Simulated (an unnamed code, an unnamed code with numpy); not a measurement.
# Th2TeN2: photoexcited carriers and the lattice, part 2 of 2

Aim: how do the phonons, stress and gap of Th2TeN2 respond when electrons are lifted over the gap?

unnamed code; DFT PBEsol, scalar-relativistic, plane waves, PAW.

So far, gap on the ground-state mesh (eV): step 2 (run at the given cell) 1.57.

**4. Phonons, excited electrons 0 e/cell**

The force constants come from forces on displaced atoms.

input.yaml reads:

```yaml
crystal:
  lattice:
    - [-2.04695, 2.04695, 6.507]
    - [2.04695, -2.04695, 6.507]
    - [2.04695, 2.04695, -6.507]
  atoms:
    - { symbol: Th, position: [0.3368163338, 0.3368163338, 0.0] }
    - { symbol: Th, position: [0.6631836662, 0.6631836662, 0.0] }
    - { symbol: Te, position: [0.0, 0.0, 0.0] }
    - { symbol: "N", position: [0.25, 0.75, 0.5] }
    - { symbol: "N", position: [0.75, 0.25, 0.5] }
kpoints:
  mp_grid: { grid: [10, 10, 10] }
hamiltonian:
  xc: pbesol
scf:
  occupations: { method: fermi_dirac, width: 0.026 }
  n_extra_bands: 11
output:
  eigenvalues: true
phonons:
  method: fd
  supercell: [1, 1, 1]
```

Launch:

```console
$ dft run input.yaml --threads 4 --pin off --max-ram 9216MiB --backend cpu --events-out ev --progress --plain --runs-dir out
```

Numbers of over 12 decimals in the logs are rounded to 6 here.

Log:

```text
[...]
Crystal: 5 atoms, lattice volume = 109.057 Å³
Basis set: ecut = 420 eV, 2137 PW (Γ), exchange–correlation on 96×96×96 points (8 copies of the dense FFT grid, shifted against one another)
Bands: 36, of which v1, the nominal top of the filled ones, is band 25 counted from 1 (24 counted from 0)
Symmetry: 16 space group operations
k-points: 102 of 1000
[...]
SCF iter   1: F=—  HF=-33780.087079 eV  |F-HF|=—  |Δ(HF+E_count)|=         —  Δρ=9.54e-3  dr2=1.11e-1  ethr=1.77e-3  ⟨swp⟩=6.8  Hψ=16855  notcnv=0  defer=13
[...]
SCF iter   9: F=-33780.067196 eV  HF=-33780.067196 eV  |F-HF|=0.00e0  |Δ(HF+E_count)|=  5.82e-11  Δρ=9.03e-8  dr2=1.12e-11  ethr=1.00e-12  ⟨swp⟩=11.3  Hψ=18666  notcnv=0
SCF 1 converged in 9 iterations: F = -33780.067196 eV  dr2 = 1.12e-11
[...]
Symmetry: 4 space group operations
k-points: 171 of 1000 (time reversal used)
[...]
SCF iter   7: F=-33780.067192 eV  HF=-33780.067192 eV  |F-HF|=0.00e0  |Δ(HF+E_count)|=  2.91e-11  Δρ=3.30e-8  dr2=1.06e-12  ethr=1.00e-12  ⟨swp⟩=7.0  Hψ=27808  notcnv=0
SCF 2 converged in 7 iterations: F = -33780.067192 eV  dr2 = 1.06e-12
Symmetry: 8 space group operations
k-points: 102 of 1000 (time reversal used)
[...]
SCF iter   8: F=-33780.067185 eV  HF=-33780.067185 eV  |F-HF|=1.46e-11  |Δ(HF+E_count)|=    0.00e0  Δρ=1.41e-8  dr2=2.02e-13  ethr=1.00e-12  ⟨swp⟩=6.0  Hψ=14297  notcnv=0
SCF 3 converged in 8 iterations: F = -33780.067185 eV  dr2 = 2.02e-13
Symmetry: 2 space group operations
k-points: 282 of 1000 (time reversal used)
[...]
SCF iter   7: F=-33780.067164 eV  HF=-33780.067164 eV  |F-HF|=7.28e-12  |Δ(HF+E_count)|=  7.28e-12  Δρ=3.76e-8  dr2=4.67e-12  ethr=1.00e-12  ⟨swp⟩=7.0  Hψ=44427  notcnv=0
SCF 4 converged in 7 iterations: F = -33780.067164 eV  dr2 = 4.67e-12
[...]
SCF iter   8: F=-33780.067166 eV  HF=-33780.067166 eV  |F-HF|=0.00e0  |Δ(HF+E_count)|=  7.28e-12  Δρ=3.40e-8  dr2=1.27e-12  ethr=1.00e-12  ⟨swp⟩=6.0  Hψ=24299  notcnv=0
SCF 5 converged in 8 iterations: F = -33780.067166 eV  dr2 = 1.27e-12
[...]
SCF iter   7: F=-33780.067169 eV  HF=-33780.067169 eV  |F-HF|=1.46e-11  |Δ(HF+E_count)|=  7.28e-12  Δρ=4.94e-8  dr2=2.63e-12  ethr=1.00e-12  ⟨swp⟩=6.2  Hψ=43553  notcnv=0
SCF 6 converged in 7 iterations: F = -33780.067169 eV  dr2 = 2.63e-12
[...]
SCF iter   8: F=-33780.067136 eV  HF=-33780.067136 eV  |F-HF|=7.28e-12  |Δ(HF+E_count)|=  7.28e-12  Δρ=2.46e-8  dr2=5.22e-13  ethr=1.00e-12  ⟨swp⟩=6.1  Hψ=15268  notcnv=0
SCF 7 converged in 8 iterations: F = -33780.067136 eV  dr2 = 5.22e-13
[...]
SCF iter   4: F=-33780.067141 eV  HF=-33780.067141 eV  |F-HF|=0.00e0  |Δ(HF+E_count)|=  2.91e-11  Δρ=7.13e-8  dr2=5.35e-12  ethr=1.00e-12  ⟨swp⟩=6.0  Hψ=17295  notcnv=0
SCF 8 converged in 4 iterations: F = -33780.067141 eV  dr2 = 5.35e-12
SCF converged after 9 iterations
Free energy (F): -33780.067196 eV
[...]
Internal energy: -33780.067196 eV  (E = F + TS)
E sigma→0 (E₀):  -33780.067196 eV
Fermi energy:    13.015727 eV
[...]
--- Forces (eV/Å), atoms counted from 1 ---
  atom   1  Th     0.00000000    -0.00000000    -0.00089588
  atom   2  Th     0.00000000     0.00000000     0.00089588
  atom   3  Te    -0.00000000     0.00000000     0.00000000
  atom   4  N      0.00000000     0.00000000     0.00000000
  atom   5  N      0.00000000    -0.00000000     0.00000000
  max |Σ_I F_I| component: 1.30e-18 eV/Å
--- Band table (eV; the first three rows and the last of 102) ---
  k-point 0: bands = [... 21 lower, 10.2493, 11.4870, 12.2131, 12.2131, 13.7834, 14.7002, 14.8162, 14.8716, ... 7 higher]
  k-point 1: bands = [... 21 lower, 10.3684, 11.4489, 11.4893, 11.8846, 14.0534, 14.8807, 15.0788, 15.1073, ... 7 higher]
  k-point 2: bands = [... 21 lower, 10.3896, 10.5044, 11.1911, 11.5485, 14.3047, 14.9606, 15.0389, 15.1507, ... 7 higher]
  k-point 101: bands = [... 21 lower, 10.7038, 10.7038, 11.7989, 11.7989, 13.8807, 13.9125, 14.8718, 15.4560, ... 7 higher]
--- Phonons: 7 displaced members + reference (amplitude 0.0025 Å, Σ member SCF iterations 49) ---
  symmetry images taken by strict's conditions (phonons.symmetry_images: auto; settled by no image being taken that strict refuses)
  ASR residual: 4.371e-4 → 0.000e0 eV/Å²; symmetrization residual: 4.453e-5 eV/Å²
  largest component of a force at the reference: 9.0e-4 eV/Å
  ASR residual per site (eV/Å²): 4.37e-4 4.37e-4 1.43e-4 1.71e-4 1.71e-4
  Γ frequencies (cm⁻¹): 0.00 0.00 0.00 59.54 59.54 87.98 114.50 114.50 178.11 363.76 364.33 364.33 498.95 525.62 525.62
  density of states and harmonic sums: on the 16×16×21 q-mesh, interpolated from the force constants of a 1×1×1 supercell (no non-analytic term)
  largest difference from the sums on the solved wave vectors: F 5.86e-1 eV, S 8.45e-4 and C_V 2.58e-4 eV/K
  zero-point energy: 0.215894 eV/cell   skipped modes (ω ≤ 0): 3   left out of the sums: 3.72e-5 of the cell's modes: C_V's classical limit lies that fraction below 3 k_B per atom; for a crystal, a wire or a layer, F and S can be off by more, and a phonons.interpolated_qmesh denser along its periods is the remedy for the sampling
```

Run time: 93 s. Hardware: 4 threads of Arm Neoverse V2, shared host; peak memory 1.2 GiB; 6.1 min of CPU time.

This step gave:

```
point group : 4/mmm
```

**5. Self-consistent run, excited carriers**

Edit input.yaml of step 4 so:

```diff
@@ -16,8 +16,8 @@
 scf:
-  occupations: { method: fermi_dirac, width: 0.026 }
+  occupations: { method: fermi_dirac, width: 0.026, conduction_electrons: 0.05 }
   n_extra_bands: 11
 output:
+  forces: true
+  stress: true
   eigenvalues: true
-phonons:
-  method: fd
-  supercell: [1, 1, 1]
+  populations: true
```

Log:

```text
[...]
Crystal: 5 atoms, lattice volume = 109.057 Å³
Basis set: ecut = 420 eV, 2137 PW (Γ), FFT grids on a1+a3, a2+a3, a3, exchange–correlation on 60×60×96 points (8 copies of the dense FFT grid, shifted against one another)
Bands: 37, of which v1, the nominal top of the filled ones, is band 25 counted from 1 (24 counted from 0)
Symmetry: 16 space group operations
[...]
k-point 2: bands = [... 21 lower, 10.3792, 10.4874, 11.1766, 11.5417, 14.3151, 14.9701, 15.0445, 15.1556, ... 8 higher]
  k-point 101: bands = [... 21 lower, 10.7009, 10.7009, 11.7787, 11.7787, 13.8877, 13.9143, 14.8751, 15.4643, ... 8 higher]
--- Löwdin populations: 5 sites ---
  site symbol       q [e]
     0     Th     11.3882
     1     Th     11.3882
     2     Te     16.2728
     3      N      5.4258
     4      N      5.4258
  spilling = 0.001987 (of n_electrons = 50.000000)
[key lines of the parts left out:]
SCF converged after 9 iterations
Free energy (F): -33779.982041 eV
Fermi energy:    13.009465 (holes 12.101992, electrons 13.916939) eV
P = ⅓ Tr σ = -2.0570 GPa (-20.570 kbar)
```

Run time: 7.2 s. Hardware: 4 threads; peak memory 0.64 GiB; 28 s of CPU time.

**6. Phonons, excited electrons 0.05 e/cell**

Edit input.yaml of step 5 so:

```diff
@@ -19,5 +19,5 @@
 output:
-  forces: true
-  stress: true
   eigenvalues: true
-  populations: true
+phonons:
+  method: fd
+  supercell: [1, 1, 1]
```

Log:

```text
[...]
Crystal: 5 atoms, lattice volume = 109.057 Å³
Basis set: ecut = 420 eV, 2137 PW (Γ), exchange–correlation on 96×96×96 points (8 copies of the dense FFT grid, shifted against one another)
Bands: 37, of which v1, the nominal top of the filled ones, is band 25 counted from 1 (24 counted from 0)
Symmetry: 16 space group operations
k-points: 102 of 1000
[...]
k-point 2: bands = [... 21 lower, 10.3792, 10.4874, 11.1767, 11.5417, 14.3150, 14.9701, 15.0445, 15.1555, ... 8 higher]
  k-point 101: bands = [... 21 lower, 10.7009, 10.7009, 11.7787, 11.7787, 13.8876, 13.9142, 14.8751, 15.4642, ... 8 higher]
[...]
ASR residual: 4.689e-4 → 0.000e0 eV/Å²; symmetrization residual: 1.847e-4 eV/Å²
  largest component of a force at the reference: 3.0e-2 eV/Å
  ASR residual per site (eV/Å²): 3.72e-4 3.72e-4 1.30e-4 4.69e-4 4.69e-4
[...]
[key lines of the parts left out:]
SCF converged after 12 iterations
Free energy (F): -33779.982041 eV
Fermi energy:    13.009452 (holes 12.102018, electrons 13.916886) eV
```

Wall time 1.7 min (4 threads); peak memory 1.2 GiB; 6.7 min of CPU time.

**7. Self-consistent run, excited carriers**

input.yaml, the sections that differ from step 6:

```yaml
scf:
  occupations: { method: fermi_dirac, width: 0.026, conduction_electrons: 0.2 }
  n_extra_bands: 11
output:
  forces: true
  stress: true
  eigenvalues: true
  populations: true
# crystal, kpoints, hamiltonian: as in step 6
# phonons: removed
```

Log:

```text
[...]
Crystal: 5 atoms, lattice volume = 109.057 Å³
Basis set: ecut = 420 eV, 2137 PW (Γ), FFT grids on a1+a3, a2+a3, a3, exchange–correlation on 60×60×96 points (8 copies of the dense FFT grid, shifted against one another)
Bands: 37, of which v1, the nominal top of the filled ones, is band 25 counted from 1 (24 counted from 0)
Symmetry: 16 space group operations
[...]
k-point 2: bands = [... 21 lower, 10.3465, 10.4302, 11.1303, 11.5290, 14.3503, 14.9994, 15.0617, 15.1728, ... 8 higher]
  k-point 101: bands = [... 21 lower, 10.7036, 10.7036, 11.7124, 11.7124, 13.9134, 13.9176, 14.8945, 15.4911, ... 8 higher]
--- Löwdin populations: 5 sites ---
  site symbol       q [e]
     0     Th     11.4165
     1     Th     11.4165
     2     Te     16.2114
     3      N      5.4238
     4      N      5.4238
  spilling = 0.002160 (of n_electrons = 50.000000)
[key lines of the parts left out:]
SCF converged after 9 iterations
Free energy (F): -33779.677413 eV
Fermi energy:    12.909239 (holes 11.803317, electrons 14.015161) eV
P = ⅓ Tr σ = -1.8447 GPa (-18.447 kbar)
```

The job ended after 7.2 s (4 threads; peak memory 0.63 GiB; 28 s of CPU time).

**8. Phonons, excited electrons 0.2 e/cell**

Edit input.yaml of step 7 so:

```diff
@@ -19,5 +19,5 @@
 output:
-  forces: true
-  stress: true
   eigenvalues: true
-  populations: true
+phonons:
+  method: fd
+  supercell: [1, 1, 1]
```

Log:

```text
[...]
Crystal: 5 atoms, lattice volume = 109.057 Å³
Basis set: ecut = 420 eV, 2137 PW (Γ), exchange–correlation on 96×96×96 points (8 copies of the dense FFT grid, shifted against one another)
Bands: 37, of which v1, the nominal top of the filled ones, is band 25 counted from 1 (24 counted from 0)
Symmetry: 16 space group operations
k-points: 102 of 1000
[...]
k-point 2: bands = [... 21 lower, 10.3465, 10.4302, 11.1304, 11.5290, 14.3503, 14.9994, 15.0617, 15.1728, ... 8 higher]
  k-point 101: bands = [... 21 lower, 10.7036, 10.7036, 11.7125, 11.7125, 13.9134, 13.9176, 14.8945, 15.4911, ... 8 higher]
[...]
ASR residual: 5.261e-4 → 0.000e0 eV/Å²; symmetrization residual: 9.980e-5 eV/Å²
  largest component of a force at the reference: 1.6e-2 eV/Å
  ASR residual per site (eV/Å²): 2.39e-4 2.39e-4 1.97e-4 5.26e-4 5.26e-4
[...]
[key lines of the parts left out:]
SCF converged after 12 iterations
Free energy (F): -33779.677413 eV
Fermi energy:    12.909223 (holes 11.803341, electrons 14.015105) eV
```

The job ended after 1.7 min (4 threads; peak memory 1.2 GiB; 6.7 min of CPU time).

**9. The series**

This step: DFT PBEsol, scalar-relativistic, plane waves, PAW (unnamed code with numpy post-processing).

At the cell of the ground state; adiabatic phonons, no LO-TO term. Series, by row:

| x electrons a cell held in the conduction bands (e/cell) | carriers (cm^-3) | pressure change (GPa) | gap between the band sets (eV) | Fermi level - valence top (eV) | largest force component (eV/Å) | highest Γ mode (cm⁻¹) | lowest optical Γ mode (cm⁻¹) | lowest mode off Γ (cm⁻¹) |
| --- | --- | --- | --- | --- | --- | --- | --- | --- |
| 0 | 0 | 0 | 1.57 | - | 9.00e-4 | 525.6 | 59.5 | - |
| 0.05 | 4.58e20 | 0.057 | 1.598 | - | 0.0296 | 524 | 61.6 | - |
| 0.2 | 1.83e21 | 0.269 | 1.686 | - | 0.0166 | 518.6 | 64.8 | - |

Table of frequency by x electrons a cell held in the conduction bands:

| x electrons a cell held in the conduction bands (e/cell) | highest Γ mode (cm⁻¹) | lowest optical Γ mode (cm⁻¹) |
| --- | --- | --- |
| 0.0000 | 526 | 59.5 |
| 0.0500 | 524 | 61.6 |
| 0.2000 | 519 | 64.8 |

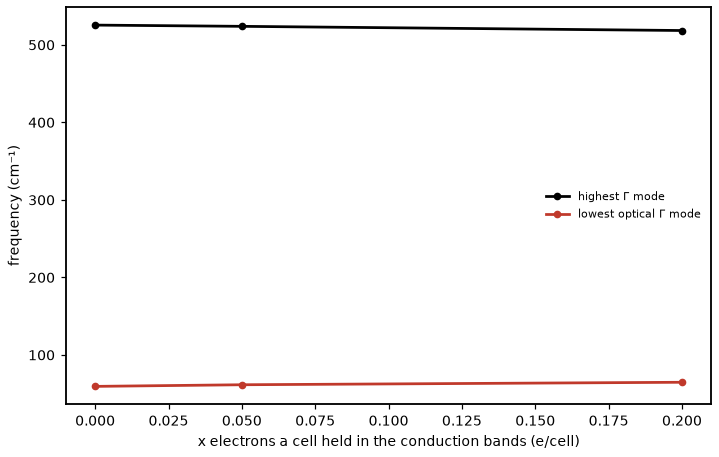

Frequency against x electrons a cell held in the conduction bands.

**10. Summary of results**

* x electrons a cell held in the conduction bands (e/cell), first and last: 0 and 0.2
* carriers (cm^-3), first and last: 0 and 1.83e21
* pressure change (GPa), first and last: 0 and 0.269
* gap between the band sets (eV), first and last: 1.570 and 1.686
* largest force component (eV/Å), first and last: 9.00e-4 and 0.0166
* highest Γ mode (cm⁻¹), first and last: 525.6 and 518.6
* lowest optical Γ mode (cm⁻¹), first and last: 59.5 and 64.8

With 0.2 excited electrons a cell the highest zone-centre frequency falls by 1.3 %. The highest zone-centre frequency goes from 526 to 519 cm⁻¹ at the last point. At the last point the carriers raise the mean pressure on the clamped cell by 0.3 GPa. Frequencies are ranked by size, not followed by pattern, so where modes cross a single mode can soften far more than these figures show. In the members of the series only the zone centre was solved for the phonons. The ions stay at their ground-state places. The gap column is the Kohn–Sham value and leaves out the change in screened exchange among the carriers. Electrons and holes keep separate Fermi levels, as after a light pulse and before recombination. Spin–orbit coupling is left out, which can shift and split bands of the heavier elements.

[Launcher and loader lines and one remark on files are left out of these logs.]

[Logs are printed without paths, hosts, clocks, repeated set-up lines and the standing remarks that a program may print on its own settings, such as how far it seeks lower states.]

[Hosts, paths, dates, database ids (printed as entryN), source tags and the programs' standing remarks are cut or masked in the printed files.]
